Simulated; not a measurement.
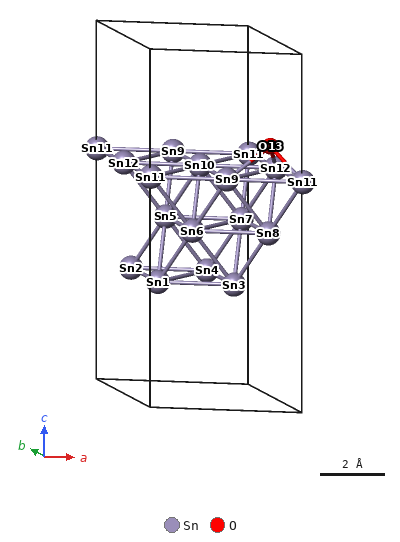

The structure (ball-and-stick view of the cell of the calculation, with the vacuum cut short, seen slightly off an axis; atoms are numbered from 1 in the order of the input). An atom can appear more than once, as a periodic image. Near neighbours in the periodic cell (some may lie outside the picture): Sn has 9 Sn at 2.29 to 2.44 Å; Sn has 12 Sn at 2.29 to 2.44 Å; Sn has 1 O at 1.36 to 1.83 Å and 9 Sn at 2.29 to 2.44 Å; O has 3 Sn at 1.36 to 1.83 Å.

## Single-point calculation, with input and output: Sn₁₂O

Sn₁₂O (slab, 13 atoms in the cell), computed with DFT, PBE, plane waves, PAW, no spin polarisation.

The structure derives from an entry of the Crystallography Open Database. Some settings of this run were made unusual or wrong on purpose. Figures and captions count atoms from 1; the log counts them from 0 in places.

### Input
```yaml
crystal:
  lattice:
    - [4.87351533, 0.0, 0.0]
    - [-2.43675767, 4.04850817, 0.0]
    - [0.0, 0.0, 17.19188604]
  atoms:
    - { symbol: Sn, position: [0.1811359475, 0.3622718951, 0.3460934993] }
    - { symbol: Sn, position: [0.1811359476, 0.8622718951, 0.3460934993] }
    - { symbol: Sn, position: [0.6811359476, 0.3622718951, 0.3460934993] }
    - { symbol: Sn, position: [0.6811359476, 0.8622718951, 0.3460934993] }
    - { symbol: Sn, position: [0.3524382518, 0.7048765036, 0.4523810321] }
    - { symbol: Sn, position: [0.3524382518, 0.2048765036, 0.4523810321] }
    - { symbol: Sn, position: [0.8524382518, 0.7048765036, 0.4523810321] }
    - { symbol: Sn, position: [0.8524382518, 0.2048765036, 0.4523810321] }
    - { symbol: Sn, position: [0.5231142393, 0.0462284786, 0.5588064678] }
    - { symbol: Sn, position: [0.5231142393, 0.5462284786, 0.5588064678] }
    - { symbol: Sn, position: [0.0231142393, 0.0462284786, 0.5588064678] }
    - { symbol: Sn, position: [0.0231142393, 0.5462284786, 0.5588064678] }
    - { symbol: O, position: [0.8981142393, 0.2962284786, 0.6116801863] }
basis:
  ecutwfc: 420
kpoints:
  mp_grid: { grid: [5, 5, 1] }
hamiltonian:
  xc: pbe
scf:
  occupations: { method: gaussian, width: 0.1 }
  max_iter: 75
output:
  forces: true
  eigenvalues: true
efield:
  axis: 3
  dipole_correction: true
  ramp_width: 0.04
```

Hardware: 4 threads of Intel Xeon @ 2.50GHz (Skylake/Cascade Lake), 189 GiB of memory available, shared host.

Run as:
```bash
dft run input.yaml --threads 4 --pin off --max-ram 10240MiB --backend cpu --events-out ev --progress --plain --runs-dir out
```

### What the program printed
```
Engine: dft, x86_64-unknown-linux-gnu
Pseudopotentials: kind: paw
Pseudopotential: Sn, paw, valence charge 14, recommended cutoff 420 eV (normal), Sn.paw
Pseudopotential: O, paw, valence charge 6, recommended cutoff 420 eV (normal), O.paw
Functional definition: PBE
  parameter kappa = 0.804
  parameter beta = 0.06672455060314922
  exchange = pbe_x(kappa = kappa, mu = beta*pi^2/3)
  correlation = pbe_c(beta = beta)
Crystal: 13 atoms, lattice volume = 339.204 Å³
Basis set: ecut = 420 eV, 6613 PW (Γ), exchange–correlation on 72×64×240 points (8 copies of the dense FFT grid, shifted against one another)
Bands: 105, of which v1, the nominal top of the filled ones, is band 87 counted from 1 (86 counted from 0)
Symmetry: 2 space group operations
Space group: Cm (ITA 8), of the structure as read, at distance tolerance 7.0e-5 Å
k-points: 9 of 25 (time reversal used)
Non-local potential: Sn, projectors of the file, l = 0: 2, l = 1: 2, l = 2: 2, l = 3: 2
Non-local potential: O, projectors of the file, l = 0: 2, l = 1: 2, l = 2: 1
PAW form: soft (Blöchl's): semilocal exchange-correlation on the pseudo side does not see the compensation charge
PAW one-centre angular grid: Sn, 590 points (default); XC on 64 Gauss nodes
PAW one-centre angular grid: O, 110 points (default); XC on 64 Gauss nodes
Initial density: superposition of atomic densities (neutral atoms: chi_scale 0, normalization atom), corrected by the library's trained network
Initial wavefunctions: pseudopotential atomic-orbital guess
Functional: x = pbe(κ = 0.804, μ = 0.2195149727645171), c = pbe(β = 0.06672455060314922)
SCF iter   1: F=—  HF=-72703.467185 eV  |F-HF|=—  |Δ(HF+E_count)|=         —  Δρ=5.66e-2  dr2=2.74e2  ethr=1.77e-3  p=0.364 e·Å  D=1.94e-1 V/Å  ΔV_dip=-3.34 eV  dr2_dipole=1.53e2  V_vac-E_F(+/−)=-2.93/0.41 eV  ⟨swp⟩=22.7  Hψ=9561  notcnv=0  defer=10
efield: sawtooth ramp at fractional position 0.9589 (placed from the atoms, in the widest stretch of the axis that holds none; the zero of the levels goes with the place), width 0.0400; the density the first Hamiltonian is built on has a dipole p = 0.364 e·Å; the dipole correction subtracts the counter field D = 1.94e-1 V/Å, which shifts the + side's vacuum level by -3.34 eV against the − side's; the planar-averaged density in the ramp window peaks in size at 3.2e-4 e/Å³
preconditioner: auto → LDOS  [metal: Δε(μ)=0.050 eV  Ē_g=22.187 eV  σ=0.100 eV  W_gap=0.27  n_scr=78 (ndim 8)  ℏωp=26.6 eV  f_vac=0.550  D(μ)=4.98/eV (n_scr^D=26)  β→1.0]
SCF iter   2: F=—  HF=-72696.451092 eV  |F-HF|=—  |Δ(HF+E_count)|=    7.02e0  Δρ=5.91e-2  dr2=4.12e1  ethr=1.77e-3  p=0.388 e·Å  D=2.07e-1 V/Å  ΔV_dip=-3.56 eV  dr2_dipole=5.56e-2  V_vac-E_F(+/−)=-0.82/2.78 eV  ⟨swp⟩=14.8  Hψ=3962  notcnv=1  defer=96
SCF iter   3: F=—  HF=-72689.342550 eV  |F-HF|=—  |Δ(HF+E_count)|=    7.11e0  Δρ=1.11e-2  dr2=1.55e0  ethr=1.77e-3  p=0.397 e·Å  D=2.12e-1 V/Å  ΔV_dip=-3.64 eV  dr2_dipole=1.45e-1  V_vac-E_F(+/−)=-0.79/2.86 eV  ⟨swp⟩=8.7  Hψ=3136  notcnv=0  defer=101
SCF iter   4: F=—  HF=-72689.226548 eV  |F-HF|=—  |Δ(HF+E_count)|=   1.16e-1  Δρ=5.24e-3  dr2=4.59e-1  ethr=8.93e-4  p=0.403 e·Å  D=2.15e-1 V/Å  ΔV_dip=-3.70 eV  dr2_dipole=2.43e-1  V_vac-E_F(+/−)=-0.56/3.12 eV  ⟨swp⟩=9.0  Hψ=2277  notcnv=0  defer=94
SCF iter   5: F=—  HF=-72689.123650 eV  |F-HF|=—  |Δ(HF+E_count)|=   1.03e-1  Δρ=2.71e-3  dr2=1.72e-1  ethr=2.64e-4  p=0.325 e·Å  D=1.73e-1 V/Å  ΔV_dip=-2.98 eV  dr2_dipole=6.71e-2  V_vac-E_F(+/−)=0.17/3.11 eV  ⟨swp⟩=6.7  Hψ=2826  notcnv=0  defer=91
SCF iter   6: F=—  HF=-72689.067846 eV  |F-HF|=—  |Δ(HF+E_count)|=   5.58e-2  Δρ=1.15e-3  dr2=8.12e-2  ethr=9.88e-5  p=0.278 e·Å  D=1.48e-1 V/Å  ΔV_dip=-2.55 eV  dr2_dipole=5.06e-2  V_vac-E_F(+/−)=0.71/3.22 eV  ⟨swp⟩=6.4  Hψ=2228  notcnv=0  defer=91
SCF iter   7: F=—  HF=-72689.009539 eV  |F-HF|=—  |Δ(HF+E_count)|=   5.83e-2  Δρ=8.60e-4  dr2=1.66e-2  ethr=4.67e-5  p=0.161 e·Å  D=8.61e-2 V/Å  ΔV_dip=-1.48 eV  dr2_dipole=1.33e-2  V_vac-E_F(+/−)=1.93/3.39 eV  ⟨swp⟩=9.2  Hψ=2089  notcnv=0  defer=96
SCF iter   8: F=—  HF=-72689.000090 eV  |F-HF|=—  |Δ(HF+E_count)|=   9.45e-3  Δρ=1.03e-3  dr2=7.79e-3  ethr=9.53e-6  p=0.059 e·Å  D=3.12e-2 V/Å  ΔV_dip=-0.54 eV  dr2_dipole=1.82e-5  V_vac-E_F(+/−)=2.95/3.48 eV  ⟨swp⟩=5.6  Hψ=2798  notcnv=0  defer=98
SCF iter   9: F=—  HF=-72688.998469 eV  |F-HF|=—  |Δ(HF+E_count)|=   1.62e-3  Δρ=3.22e-4  dr2=7.25e-4  ethr=4.47e-6  p=0.055 e·Å  D=2.92e-2 V/Å  ΔV_dip=-0.50 eV  dr2_dipole=5.24e-8  V_vac-E_F(+/−)=2.99/3.49 eV  ⟨swp⟩=3.7  Hψ=2219  notcnv=0  defer=98
SCF iter  10: F=—  HF=-72688.998844 eV  |F-HF|=—  |Δ(HF+E_count)|=   3.76e-4  Δρ=1.01e-4  dr2=7.10e-5  ethr=4.16e-7  p=0.056 e·Å  D=2.98e-2 V/Å  ΔV_dip=-0.51 eV  dr2_dipole=2.16e-6  V_vac-E_F(+/−)=2.97/3.48 eV  ⟨swp⟩=5.4  Hψ=2755  notcnv=0  defer=98
SCF iter  11: F=—  HF=-72688.998843 eV  |F-HF|=—  |Δ(HF+E_count)|=   1.51e-6  Δρ=4.37e-5  dr2=1.50e-5  ethr=4.08e-8  p=0.056 e·Å  D=3.01e-2 V/Å  ΔV_dip=-0.52 eV  dr2_dipole=5.79e-7  V_vac-E_F(+/−)=2.96/3.48 eV  ⟨swp⟩=6.2  Hψ=3278  notcnv=0  defer=98
SCF iter  12: F=—  HF=-72688.998857 eV  |F-HF|=—  |Δ(HF+E_count)|=   1.46e-5  Δρ=1.36e-5  dr2=2.24e-6  ethr=8.62e-9  p=0.056 e·Å  D=2.99e-2 V/Å  ΔV_dip=-0.51 eV  dr2_dipole=5.82e-7  V_vac-E_F(+/−)=2.96/3.48 eV  ⟨swp⟩=4.7  Hψ=2548  notcnv=0  defer=98
SCF iter  13: F=—  HF=-72688.998864 eV  |F-HF|=—  |Δ(HF+E_count)|=   6.88e-6  Δρ=7.85e-6  dr2=4.52e-7  ethr=1.29e-9  p=0.056 e·Å  D=2.99e-2 V/Å  ΔV_dip=-0.51 eV  dr2_dipole=8.66e-10  V_vac-E_F(+/−)=2.96/3.48 eV  ⟨swp⟩=5.4  Hψ=2611  notcnv=0  defer=98
SCF iter  14: F=—  HF=-72688.998865 eV  |F-HF|=—  |Δ(HF+E_count)|=   5.79e-7  Δρ=3.76e-6  dr2=1.13e-7  ethr=5.75e-11  p=0.056 e·Å  D=2.98e-2 V/Å  ΔV_dip=-0.51 eV  dr2_dipole=6.66e-13  V_vac-E_F(+/−)=2.96/3.48 eV  ⟨swp⟩=67.7  Hψ=16584  notcnv=0
SCF iter  15: F=-72688.998865 eV  HF=-72688.998865 eV  |F-HF|=3.80e-8  |Δ(HF+E_count)|=   2.31e-7  Δρ=1.04e-6  dr2=4.75e-9  ethr=5.75e-11  p=0.056 e·Å  D=2.98e-2 V/Å  ΔV_dip=-0.51 eV  dr2_dipole=1.41e-11  V_vac-E_F(+/−)=2.96/3.48 eV  ⟨swp⟩=27.0  Hψ=7267  notcnv=0
WARN: efield: at this solve's end the planar-averaged density reaches 2.39e-5 e/Å³ inside the ramp window [0.9007, 0.0571] (bound 1e-5 e/Å³); the window's nearer edge stands 4.97 Å from this solve's nearest atom along the axis. Its work functions, free energy, forces, stress, dipole, levels and responses can be off, and this figure does not tell by how much. A short vacuum, a low `basis.ecutwfc` or `basis.ecutrho_ratio` and negative occupations (`scf.occupations.method`) can put density there. See the manual's quickstart, § The vacuum guard
SCF 1 converged in 15 iterations: F = -72688.998865 eV  dr2 = 4.75e-9
  greatest PAW one-centre occupation: 1.002 electrons in one spin orbital (limit 2), on the Sn atom at site 11 (counted from 0), in its partial waves of l = 2
```

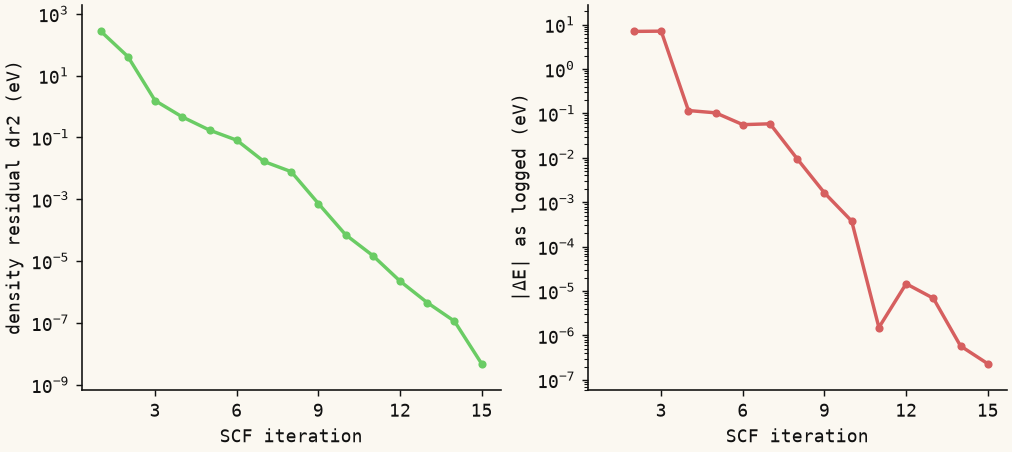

Convergence of the self-consistent field: density residual dr2 and size of the energy change against the SCF iteration. The residual falls at every step.

```
SCF converged after 15 iterations
Free energy (F): -72688.998865 eV
Harris-Foulkes:  -72688.998865 eV  (|F-HF|=3.80e-8)
Internal energy: -72688.981081 eV  (E = F + TS)
E sigma→0 (E₀):  -72688.989973 eV
Entropy (-TS):   -0.017785 eV (-1.368 meV/atom)
Fermi energy:    11.234207 eV
Dipole field:    D = 0.029833 V/Å  (p = 0.055924 e·Å, saw-weighted, corrected)
Work function:   Φ+ = 2.9622 eV   Φ− = 3.4750 eV
Levels:          The Fermi level and band energies are counted from a zero that moves with the ramp; work functions are not
Vacuum region:   at the solve's end the planar-averaged density reaches 2.39e-5 e/Å³ inside the ramp window [0.9007, 0.0571] (bound 1e-5 e/Å³)
--- Per-component energies (eV) ---
  E_band       = -1662.555033
  E_kinetic    = 2834.782442
  E_local      = -183112.037414  (includes V_loc(G=0)·N_el)
  E_nonlocal   = -273.145361
  E_hartree    = 92322.105776
  E_xc         = -4816.804947
  E_vxc        = -1445.854519  (∫ρ·V_xc dr)
  E_paw        = -49820.080178  (= ΣΔE_a)
  E_vpaw       = -4312.377701  (= ΣTr[D̂ρ^β])
  E_aug_tail   = 0.002854  (compensation charges beyond the density's cutoff)
  E_efield     = 0.000834  (sawtooth field / dipole correction)
  E_vefield    = 1.872922  (∫n·V_field dr)
  E_ewald      = 70176.194913
  E_smearing   = -0.017785  (= −TS)
  E_closure    = -0.000000  (closes the sum)
  Σ components = -72688.998865   (vs F -72688.998865, Δ=0.00e0)
--- Forces (eV/Å), atoms counted from 1 ---
  atom   1  Sn     0.08604403    -0.34677701   -25.25103593
  atom   2  Sn    -0.00000000     0.08916470   -25.33820156
  atom   3  Sn    -0.08604403    -0.34677701   -25.25103593
  atom   4  Sn     0.00000000    -0.61006518   -25.27325311
  atom   5  Sn    -0.04586904    -0.16455986    -0.15250340
  atom   6  Sn     0.00000000    -0.55702927    -0.19661536
  atom   7  Sn     0.04586904    -0.16455986    -0.15250340
  atom   8  Sn    -0.00000000     0.12239788    -0.69623342
  atom   9  Sn    -5.25226628    -4.42779840    21.25382253
  atom  10  Sn    -0.00000000     0.47840607    25.23841116
  atom  11  Sn     5.25226628    -4.42779839    21.25382253
  atom  12  Sn    -0.00000003    52.58226272   -21.01422027
  atom  13  O      0.00000003   -42.22689264    55.57952938
  max |Σ_I F_I| component: 2.63e-5 eV/Å
--- Band table (eV; the first three rows and the last of 9) ---
  k-point 0: bands = ["-21.2574", "-17.6621", "-17.6068", "-17.5195", "-17.1817", "-17.1589", "-17.1552", "-16.9888", "-16.9690", "-16.8481", "-16.5723", "-16.2793", "-16.2652", "-16.1298", "-15.9808", "-15.8409", "-15.7419", "-15.6504", "-15.6108", "-15.5511", "-15.5198", "-15.3513", "-15.2894", "-15.2345", "-15.1759", "-15.0847", "-15.0496", "-14.9968", "-14.9878", "-14.6726", "-14.3582", "-14.2687", "-13.9515", "-13.9219", "-13.7851", "-13.6760", "-13.6465", "-13.5996", "-13.5164", "-13.4848", "-13.4224", "-13.3777", "-13.3593", "-13.3371", "-13.2895", "-13.2395", "-13.1968", "-12.9069", "-12.8417", "-12.8096", "-12.7791", "-12.7570", "-12.7263", "-12.6870", "-12.6608", "-12.6313", "-12.5053", "-12.4310", "-12.3544", "-12.3424", "-12.2877", "-10.8113", "-8.0501", "-3.0768", "-2.8696", "-2.4369", "-1.8070", "-1.7183", "-0.8155", "-0.3909", "-0.3559", "-0.2402", "0.5104", "0.9550", "1.7201", "2.8071", "4.0064", "4.6494", "4.8867", "5.6485", "7.5512", "8.0791", "8.3250", "8.8935", "9.9882", "10.3033", "10.5135", "11.6864", "12.0940", "12.4841", "12.6527", "12.8870", "13.4733", "13.6283", "13.8325", "14.2336", "14.6776", "15.2172", "15.7334", "16.1421", "16.4068", "16.5634", "17.0181", "17.4689", "17.6784"]
  k-point 1: bands = ["-21.1710", "-17.4654", "-17.3854", "-17.3797", "-17.0379", "-17.0236", "-16.9747", "-16.8531", "-16.8003", "-16.7001", "-16.4654", "-16.1938", "-16.1027", "-15.9346", "-15.8831", "-15.8529", "-15.8413", "-15.7210", "-15.6494", "-15.4668", "-15.4623", "-15.3911", "-15.2023", "-15.0935", "-14.9927", "-14.9877", "-14.9481", "-14.8753", "-14.8041", "-14.7324", "-14.4377", "-14.2417", "-14.2037", "-14.0759", "-14.0698", "-13.9742", "-13.7979", "-13.7932", "-13.6599", "-13.5766", "-13.5272", "-13.4653", "-13.4519", "-13.3911", "-13.3026", "-13.3008", "-13.1746", "-13.0664", "-13.0612", "-12.8945", "-12.8865", "-12.8364", "-12.7720", "-12.7356", "-12.7190", "-12.7022", "-12.6507", "-12.6171", "-12.6136", "-12.5955", "-12.5242", "-10.4935", "-7.5991", "-5.2693", "-3.9391", "-3.7052", "-2.2407", "-1.4397", "-1.1117", "-0.2213", "0.6177", "0.7299", "1.0568", "2.1115", "2.4611", "3.3654", "4.5149", "5.3235", "5.4711", "6.0572", "7.8262", "7.8912", "8.8510", "10.0178", "10.1580", "10.3507", "11.0093", "11.4322", "11.8738", "12.0525", "12.7197", "13.0794", "13.3650", "13.4196", "14.0115", "14.1406", "14.4450", "15.2330", "15.5522", "15.7541", "16.1083", "16.4723", "16.5975", "16.8917", "17.4500"]
  k-point 2: bands = ["-21.0241", "-17.1014", "-17.0016", "-16.9256", "-16.7572", "-16.6783", "-16.6312", "-16.5218", "-16.4506", "-16.4017", "-16.3432", "-16.2172", "-16.1394", "-16.1304", "-15.9023", "-15.8199", "-15.5812", "-15.5747", "-15.4773", "-15.4269", "-15.1848", "-15.1755", "-15.0696", "-15.0624", "-14.8971", "-14.8409", "-14.7593", "-14.7314", "-14.6734", "-14.5628", "-14.5084", "-14.4566", "-14.4411", "-14.2946", "-14.2772", "-14.1750", "-14.0582", "-13.9245", "-13.9059", "-13.7567", "-13.7443", "-13.6923", "-13.6416", "-13.6001", "-13.5841", "-13.5670", "-13.5143", "-13.4706", "-13.4610", "-13.3769", "-13.3722", "-13.2073", "-13.1746", "-13.1711", "-12.9027", "-12.8186", "-12.7368", "-12.7169", "-12.6656", "-12.6613", "-11.6559", "-10.0297", "-8.3136", "-6.3488", "-4.5474", "-4.5169", "-4.0276", "-1.5814", "-1.2310", "-0.4786", "1.0139", "1.7648", "2.4871", "3.0749", "4.1098", "4.6120", "5.5197", "5.8504", "6.3216", "7.5183", "8.3844", "8.5041", "9.0441", "9.0574", "9.9082", "10.6675", "10.8186", "11.2982", "11.9677", "12.3511", "13.0149", "13.1455", "13.2899", "13.9914", "14.4122", "14.6481", "14.7073", "15.1067", "15.3668", "15.5956", "15.9558", "16.4513", "16.7641", "16.8535", "16.9870"]
  k-point 8: bands = ["-21.1487", "-17.2788", "-17.2088", "-17.0965", "-16.8645", "-16.8117", "-16.7344", "-16.6617", "-16.6066", "-16.5425", "-16.4132", "-16.3554", "-16.2866", "-16.0906", "-15.9382", "-15.7582", "-15.6250", "-15.5371", "-15.4188", "-15.3192", "-15.3070", "-15.1534", "-15.1103", "-15.0643", "-14.9518", "-14.9081", "-14.8605", "-14.7853", "-14.7231", "-14.5835", "-14.5391", "-14.5259", "-14.4708", "-14.3304", "-14.1265", "-13.9964", "-13.9497", "-13.8981", "-13.8317", "-13.7810", "-13.6291", "-13.5797", "-13.5464", "-13.4736", "-13.4470", "-13.3991", "-13.3284", "-13.3037", "-13.2665", "-13.2266", "-13.1732", "-13.1199", "-12.9976", "-12.8882", "-12.8387", "-12.7365", "-12.7049", "-12.6766", "-12.6080", "-12.6008", "-11.9287", "-10.2371", "-7.2531", "-6.9383", "-6.2436", "-3.4728", "-3.0287", "-0.7329", "-0.4501", "0.2290", "0.6495", "1.2801", "2.1227", "2.8321", "3.3520", "4.1108", "5.0513", "6.1486", "6.2859", "6.5441", "7.0651", "8.1360", "9.2449", "9.3108", "9.6942", "10.4990", "10.8654", "11.2692", "11.6680", "13.0115", "13.2364", "13.2980", "13.4842", "13.7171", "13.9296", "14.3099", "14.6314", "15.0334", "15.3005", "15.4665", "15.9571", "16.2725", "16.4113", "16.6204", "16.6700"]
```

### Outcome

```csv
quantity,value
outcome,converged
electrons treated,174
free energy,−72688.9989 eV
Fermi energy,11.234 eV
gap on the k-point mesh,none (metallic)
largest force (length of the vector),69.801 eV/Å
wall time,42 s (CPU time 2.5 min)
peak memory,1 GiB
```

### Diagnosis

A setting was made wrong on purpose: a lattice far too small (`crystal.lattice`). The atoms are squeezed together and the pressure is enormous. The program still converged, but the numbers can't be taken as results for the intended system. Notes on the run: the density in the vacuum is higher than it should be, so vacuum levels may be off.
